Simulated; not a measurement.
# LiTaO3 (R3c): V_Ta, q = −3, part 2 of 2

How does the lattice of LiTaO3 (R3c) respond to V_Ta at charge −3, and which states lie at the filling edge? The model is a cell of 80 host atoms with 1 Ta taken out.

Plane-wave PAW DFT, PBEsol; relaxation and single points of a defect supercell at fixed charge in a uniform background.

So far: Starting point; Geometry, PBEsol.

## Step 2: Geometry, PBEsol (continued)

Level of this step: plane-wave PAW DFT, PBEsol; relaxation of all atoms of a defect supercell at fixed charge in a uniform background.

The steps of the relaxation:

```csv
step,energy less that of the first step (eV),largest force component (eV/Å)
1,0.0000,4.2534
2,-3.1690,0.7647
3,-3.6407,0.5261
4,-3.9677,0.4002
5,-4.0641,0.3209
6,-4.0942,0.2206
7,-4.1108,0.2645
8,-4.1269,0.2561
9,-4.1174,0.4089
10,-4.1525,0.2745
11,-4.1111,0.9525
12,-4.1699,0.1489
13,-4.1740,0.1851
14,-4.1783,0.0532
15,-4.1792,0.0352
16,-4.1797,0.0189
```

Relaxation steps 9, 11 were tried and not accepted.

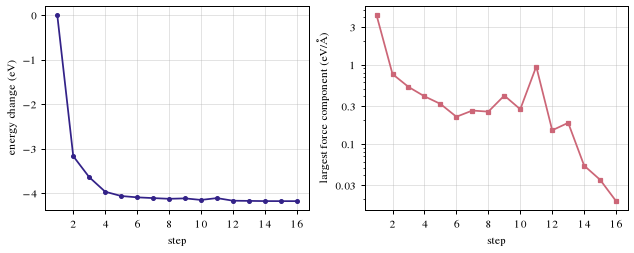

Energy and largest force along the relaxation.

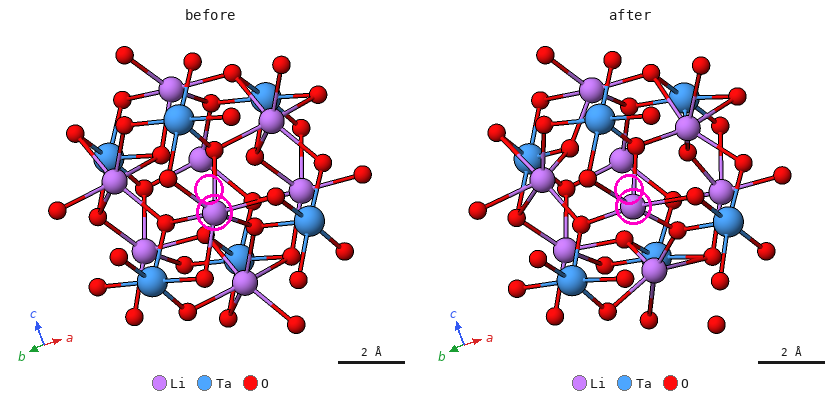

Before and after: the atoms that start within 5 Å of the centre. Li2, which moves most, is ringed if it is among them. A ring with no atom in it marks the empty centre. Bonds to atoms that aren't drawn are left out.

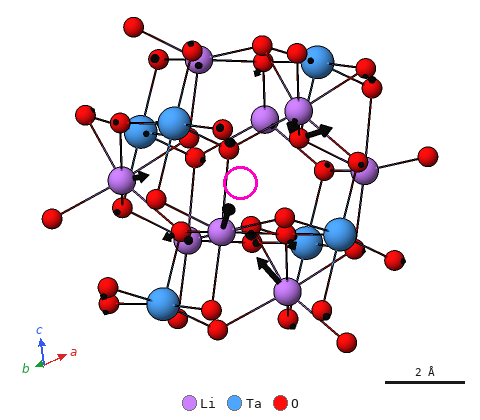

Displacements in the relaxation from the typed sites near the centre, exaggerated, the mean shift taken out; the longest in the cell stands for 0.70 Å. A ring marks the centre wherever it is empty.

The atoms that moved most (Å, from the sites as typed, ahead of the random displacement, the mean shift of all atoms taken out):

```csv
atom,dx,dy,dz,length
Li2,-0.003,-0.025,0.698,0.698
Li60,-0.167,-0.440,0.120,0.486
O55,0.421,0.009,-0.055,0.425
O36,-0.239,-0.340,-0.055,0.419
Li50,-0.183,0.178,0.038,0.258
Li30,0.234,0.050,0.019,0.240
O14,0.095,-0.118,-0.103,0.183
O67,-0.085,0.144,0.071,0.182
```

The largest force component ends at 0.0189 eV/Å, within the tolerance of 0.02 eV/Å. The energy fell by 4.18 eV, counted from the randomly displaced start.

Neighbours of the ideal centre at the end:

```csv
atom,distance (Å)
O67,2.092
O48,2.228
O29,2.235
O14,2.244
O36,2.261
O55,2.264
Li2,2.291
Li60,2.595
```

## Step 3: Single point on the relaxed structure

Defect states can disperse in a cell of this size, so the energy is taken again at a 2×2×2 shifted mesh, on the relaxed structure. This run also reports how far each state near the gap is spread, and the spin density at the nuclei.

The sampling is now a 2×2×2 shifted mesh.

File qm3_M2.point/input.yaml:

```yaml
crystal:
  checkpoint: "../qm3_M2.relax.run"
  host: checkpoint
total_charge: -3
basis:
  ecutwfc: 420
  xc_grid: 2
hamiltonian:
  xc: pbesol
kpoints:
  mp_grid: { grid: [2, 2, 2], shift: [0.5, 0.5, 0.5] }
magnetization:
  spin_polarized: true
  initial_magnetization: 2
  spin_locking: { lock_magnetization: hard }
scf:
  occupations: { method: fermi_dirac, width: 0.01 }
  max_iter: 80
output:
  forces: true
  eigenvalues: true
  charged_corrections:
    epsilon: [5.06, 5.06, 5.17]
    static_epsilon: [42.66, 42.66, 37.55]
    defect_position: [0.499596, 0.499596, 0.499596]
  eigenstates: { localisation: true }
  populations: true
  efg: {}
checkpoint:
  read: "../qm3_M2.relax.run"
  write: "../qm3_M2.point.run"
  compress: false
  write_wavefunctions: false
  write_every: 100000
```

Launch:

```console
dft run input.yaml --threads 4 --pin off --max-ram 14131MiB --backend cpu --events-out ev --progress --plain --runs-dir out
```

Numbers of over 12 decimals in the logs are rounded to 6 here.

The log of the run:

```text
[...]
crystal.checkpoint: the structure is that of <dir>, a `relax` run, at its step 16: its result, under pbesol at a charge of -3 e; 79 atoms read, 0 with a starting moment; crystal.structure_sha256 for this input is
Ta: output.efg is read without spin–orbit coupling, which moves field gradients at and beside such atoms by some per cent and up to a factor of two; PAW files take it under magnetization.noncollinear and magnetization.spin_orbit
[...]
Crystal: 79 atoms, lattice volume = 840.170 Å³
Basis set: ecut = 420 eV, 16399 PW (Γ), exchange–correlation on 150×150×150 points (8 copies of the dense FFT grid, shifted against one another)
Bands: 347, of which v1, the nominal top of the filled ones, is band 267 counted from 1 (266 counted from 0)
Symmetry: 1 space group operations
[...]
k-points: 4 of 8 (time reversal used)
[...]
Stability of the state it starts from, as read at its close in the collinear treatment: not read negative (Ritz values of 1 − χ₀K, real part plus size of imaginary part, from 0.97 to 1.0, by its mixing steps under no symmetry); [...]
Starting moments: Σ|m| = 2 μB on 79 of 79 sites; this step starts from the density that it was given
[...]
iter 1 solved again at ethr=7.87e-7 eV; its pass at ethr=3.10e-3 eV (dr2=4.20e-3 eV) is discarded
[...]
SCF iter   8: F=-177323.219033 eV  HF=-177323.219033 eV  |F-HF|=2.19e-8  |Δ(HF+E_count)|=   1.27e-7  Δρ=1.62e-6 (↑1.41e-6 ↓1.62e-6)  dr2=6.77e-8  dr2_m=2.86e-9  M=2.000 μB ∫|m|=2.232 μB  ethr=1.87e-11  ⟨swp⟩=7.4  Hψ=8127  notcnv=0
SCF 1 converged in 8 iterations: F = -177323.219033 eV  dr2 = 6.77e-8
[...]
SCF converged after 8 iterations
[...]
Magnetization: 2.0000 μB (268.0000 up, 266.0000 down)
Absolute magnetization: 2.2336 μB (∫|ρ↑−ρ↓|, with the PAW one-centre terms)
[...]
Per-site moments (μB) at R_I (Å): [(-1.2519419025810337e-5, 0.812819), (9.105303477792751e-6, 0.782803), (-0.000111361, 0.787395), [... 76 left out ...]
Free energy (F): -177323.219033 eV
[...]
Internal energy: -177323.219033 eV  (E = F + TS)
E sigma→0 (E₀):  -177323.219033 eV
Fermi energy:    7.672120 (↑ 9.176293, ↓ 7.671743) eV
[...]
--- Forces (eV/Å), atoms counted from 1 ---
  atom   1  Li     0.00101339     0.00119300     0.00189058
  atom   2  Li     0.00023624    -0.00015849     0.00021359
  [... 11 atoms left out ...]
  atom  14  O      0.00540233     0.01048870     0.01285174
  [... 14 atoms left out ...]
  atom  29  O      0.00478684    -0.01406461     0.01277813
  atom  30  Li     0.00022312     0.00415939     0.00063306
  [... 5 atoms left out ...]
  atom  36  O     -0.00439364    -0.03871876    -0.00549012
  [... 11 atoms left out ...]
  atom  48  O     -0.00406709     0.00383286     0.00444458
  [... 1 atom left out ...]
  atom  50  Li    -0.00337569    -0.00421852    -0.00029496
  [... 4 atoms left out ...]
  atom  55  O      0.02188504    -0.00223573    -0.00488557
  [... 4 atoms left out ...]
  atom  60  Li    -0.00061724    -0.00424113     0.01225957
  [... 6 atoms left out ...]
  atom  67  O     -0.01121732     0.04204013     0.05590785
  [... 12 atoms left out ...]
  max |Σ_I F_I| component: 6.07e-5 eV/Å
--- PAW observables at the nuclei: V_zz in 10²¹ V/m², potentials from the cell's mean, atoms counted from 1 ---
  [... 2 lines on atoms farther from the defect left out ...]
  atom   2  Li V_zz =    +0.051567   η = 0.2274   by run symmetry: allowed
            electrostatic potential = -173.707246 V   contact ρ = 93.023509 e/Å³   contact ρ_s (e/Å³): all electrons -0.000016, valence -0.000012
  [... 22 lines on atoms farther from the defect left out ...]
  atom  14  O  V_zz =    -3.209170   η = 0.1123   by run symmetry: allowed
[...]
atom  29  O  V_zz =    -3.383850   η = 0.2254   by run symmetry: allowed
[...]
atom  30  Li V_zz =    +0.128213   η = 0.6648   by run symmetry: allowed
[...]
atom  36  O  V_zz =   +17.152951   η = 0.1413   by run symmetry: allowed
[...]
atom  48  O  V_zz =    -3.379351   η = 0.0960   by run symmetry: allowed
[...]
atom  50  Li V_zz =    +0.131592   η = 0.7417   by run symmetry: allowed
[...]
atom  55  O  V_zz =   +17.973130   η = 0.1314   by run symmetry: allowed
[...]
atom  60  Li V_zz =    +0.187513   η = 0.5499   by run symmetry: allowed
[...]
atom  67  O  V_zz =    -3.484707   η = 0.0053   by run symmetry: allowed
[...]
F Makov-Payne    = n/a  (the rows are of the electrons' constant alone; dft place-levels tells what screens the charge)
[...]
--- Band table (eV; the first three rows and the last of 8) ---
[...]
[... further k-points left out ...]
--- Löwdin populations: 79 sites ---
  site symbol       q [e]    m [muB]
     0     Li      2.2910    -0.0001
     1     Li      2.2774    -0.0002
  [... 11 atoms left out ...]
    13      O      6.7427     0.0095
  [... 14 atoms left out ...]
    28      O      6.7303     0.0041
    29     Li      2.2840    -0.0019
  [... 5 atoms left out ...]
    35      O      6.5964     0.6776
  [... 11 atoms left out ...]
    47      O      6.7318     0.0056
  [... 1 atom left out ...]
    49     Li      2.2843    -0.0020
  [... 4 atoms left out ...]
    54      O      6.5947     0.6995
  [... 4 atoms left out ...]
    59     Li      2.2776    -0.0002
  [... 6 atoms left out ...]
    66      O      6.7623     0.0339
  [... 12 atoms left out ...]
  spilling = 0.005529 (of n_electrons = 534.000000)
```

Elapsed: 3.1 min, on 4 threads of Arm Neoverse V2, shared host; peak memory 5.7 GiB.

The column dr2 measures how far the density is from self-consistency, as an energy; F and HF (Harris–Foulkes) agree once it is small.

Under PBEsol at a 2×2×2 shifted mesh the largest force component on this structure is 0.16 eV/Å, so it isn't at rest in these settings.

States next to the filling edge at the first k-point, on the run's own zero (eigenstates.tsv). The participation number counts the atoms that a state is spread over, of 79; bands count from 0.

```csv
spin,band,energy (eV),occupation,participation,largest share on,share
down,260,7.133,1.00,25.2,O48,0.09
down,261,7.192,1.00,20.7,O64,0.12
down,262,7.218,1.00,17.6,O14,0.14
down,263,7.263,1.00,20.4,O14,0.11
down,264,7.321,1.00,9.5,O67,0.26
down,265,7.378,1.00,5.3,O67,0.41
down,266,7.965,0.00,5.3,O36,0.34
down,267,8.097,0.00,4.7,O55,0.36
down,268,10.966,0.00,22.3,Ta3,0.09
down,269,11.013,0.00,22.6,Ta3,0.10
down,270,11.142,0.00,19.0,Ta3,0.12
up,262,7.092,1.00,22.1,O29,0.12
up,263,7.161,1.00,22.6,O64,0.10
up,264,7.197,1.00,17.6,O14,0.14
up,265,7.226,1.00,16.7,O14,0.14
up,266,7.307,1.00,7.8,O67,0.30
up,267,7.363,1.00,5.6,O67,0.40
up,268,10.963,0.00,22.1,Ta3,0.09
up,269,11.008,0.00,22.0,Ta3,0.10
up,270,11.137,0.00,18.8,Ta3,0.12
up,271,11.398,0.00,23.6,Ta62,0.10
up,272,11.454,0.00,32.2,Ta52,0.07
```

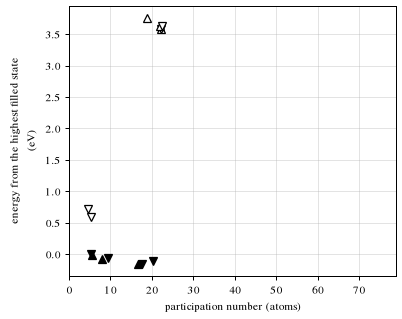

States next to the filling edge at the first k-point: energy against spread. Filled marks are occupied, open marks empty; triangles up and down are the spins.

Under PBEsol at the first k-point of a 2×2×2 shifted mesh, the highest filled state is spin down, spread over 5 of 79 atoms, and the lowest empty one, 0.59 eV above it, is spin down, spread over 5 of 79 atoms.

Löwdin populations of the atoms near the centre, and their excess over far atoms of the same element, which can also hold differences between inequivalent host sites (the log counts sites from 0):

```csv
atom,distance from the centre (Å),electrons,excess
O67,2.09,6.762,0.001
O48,2.23,6.732,-0.029
O29,2.24,6.730,-0.031
O14,2.24,6.743,-0.018
O36,2.26,6.596,-0.165
O55,2.26,6.595,-0.166
Li2,2.29,2.277,-0.014
Li60,2.60,2.278,-0.014
```

The largest moments in the atoms' spheres: O55 0.57, O36 0.56, O37 0.22, O56 0.21, O67 0.03, O58 0.03 μB.

Contact couplings A = (2/3) μ0 ge μB gN μN ρs / (2S h), for each element's most abundant magnetic isotope:

```csv
atom,isotope,distance from the centre (Å),contact spin density (e/Å³),A (MHz)
Ta53,181Ta,3.75,-0.858,-34.4
Ta33,181Ta,3.77,-0.852,-34.2
Ta52,181Ta,5.12,-0.299,-12.0
O56,17O,4.40,0.260,-11.7
O37,17O,4.42,0.256,-11.5
Ta62,181Ta,5.14,-0.281,-11.3
O55,17O,2.26,0.184,-8.3
O36,17O,2.26,0.179,-8.0
Li71,7Li,6.14,0.0249,3.2
Ta13,181Ta,3.76,0.0578,2.3
```

## Step 4: Summary of results

```
charge                                                                 : −3
total moment                                                           : 2.00 μB, locked in the input
energy gained in the first finished relaxation of this state as set up : 4.18 eV, from the randomly displaced start
largest displacement from the ideal sites                              : 0.70 Å
atoms nearest to the centre                                            : O 2.09, O 2.23, O 2.24, O 2.24, O 2.26, O 2.26, Li 2.29 Å
highest filled state at the first k-point                              : spin down, spread over 5 of 79 atoms
lowest empty state at the first k-point                                : 0.59 eV above it, spin down, spread over 5 of 79 atoms
largest moment in an atom's sphere                                     : 0.57 μB on O55; 1 other comes within a tenth of that
```

**Reading.** At charge −3 the cell relaxes by 4.18 eV from its start (a figure that depends in part on that start) in its first finished relaxation; after the last one (PBEsol) atoms stand up to 0.70 Å from the ideal sites; at the first k-point the highest filled state is spread over 5 of 79 atoms and the lowest empty one lies 0.59 eV above it. The energy fell by 4.180 eV from the randomly displaced start; against the sites as typed, Li2 ends farthest off, by 0.70 Å, once the mean shift is taken out. Limits: PBEsol makes the gap too small and tends to spread out bound carriers; spin–orbit coupling, which can matter with heavy atoms, is left out; force components of up to 0.16 eV/Å remain in a run at the final settings.

[Logs are printed without paths, hosts, clocks, repeated set-up lines and the standing remarks that a program may print on its own settings, such as how far it seeks lower states.]

[Hosts, paths, dates, database ids (printed as entryN), source tags and the programs' standing remarks are cut or masked in the printed files.]

[A defect's name tells the site on which it was built; relaxed atoms can leave that site.]

[For some hosts the program warned that the k-mesh of the response run may be too coarse for force constants and the static dielectric constant; such warnings are not shown here.]
